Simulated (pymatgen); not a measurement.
# Ag₃O₄ seen with X-rays and with neutrons

Ag₃O₄ (space group P2₁/c, No. 14), with a = 3.579 Å, b = 9.208 Å, c = 5.677 Å and β = 106.1°. The two patterns below are simulations from the same structure, for Co Kα radiation (1.7903 Å) and neutrons of 1.1545 Å (without magnetic scattering). The axis Q = 4π sin θ/λ doesn’t depend on the wavelength, so lines of the same planes stand at the same place.

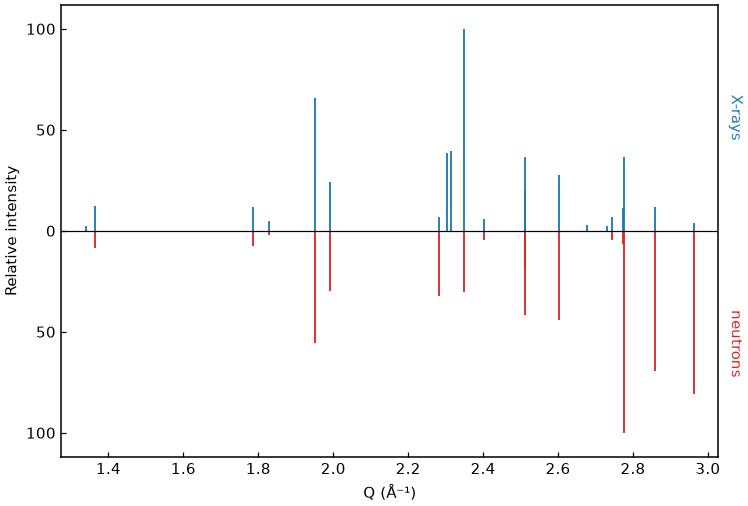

In the range that both cover, (031) (d = 2.675 Å) is the strongest line with X-rays and (121) (d = 2.264 Å) with neutrons. (041) goes from 4 % with X-rays to 81 % with neutrons. (031) goes from 100 % with X-rays to 30 % with neutrons. X-rays scatter from electrons, so Ag with 47 of them outweighs O with 8, and the atoms' scattering falls off towards high Q. Neutrons scatter from nuclei, without such a fall-off, and with scattering lengths that have nothing to do with the number of electrons: 5.9 fm for Ag and 5.8 fm for O. The X-ray pattern was computed with B factors of 0.9 to 1.5 Å², the neutron pattern with B factors of 0.8 to 1.7 Å². Both patterns are scaled to their strongest line in the range shown; lines under about 2 % are missing.

Measured cost of the runs behind these results (pymatgen, Ag3O4), all on 1 thread of Arm Neoverse N1, shared host:

| run | wall time |
| --- | --- |
| X-ray powder pattern | 2.1 s |
| neutron powder pattern | 2 s |
